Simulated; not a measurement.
# Relaxation around an S interstitial in Al₂ZnS₄

An S interstitial in Al₂ZnS₄, a crystal with space group Fd3̄m: charge state −2, in a supercell of 57 atoms. The atoms were relaxed with PBEsol.

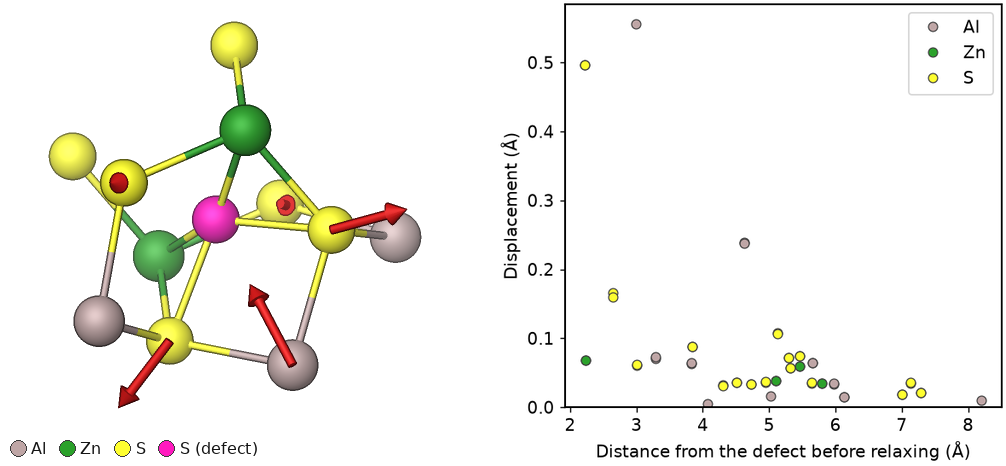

Left: the surroundings of the defect before relaxing, with arrows 3 times as long as the displacements. Right: how far each other atom moves.

The nearest neighbours of the S atom are two S and two Zn. Their distance from it grows from 2.22 to 2.45 Å on average. They don't all do so alike: afterwards they lie between 2.28 and 2.63 Å away. One Al from farther out comes as near as that, 2.30 Å away. S itself leaves the site's centre by 0.13 Å. The largest displacement of another atom is 0.56 Å; beyond 5.0 Å, half the shortest distance between a defect and its periodic image, no atom moves by more than 0.11 Å.

Measured cost: 1.8 min on 4 threads of Arm Neoverse V1, shared host (relaxation of atoms, PBEsol, Al16Zn8S33, 57 atoms, charge -2, k-mesh 1×1×1, cutoff 420 eV).
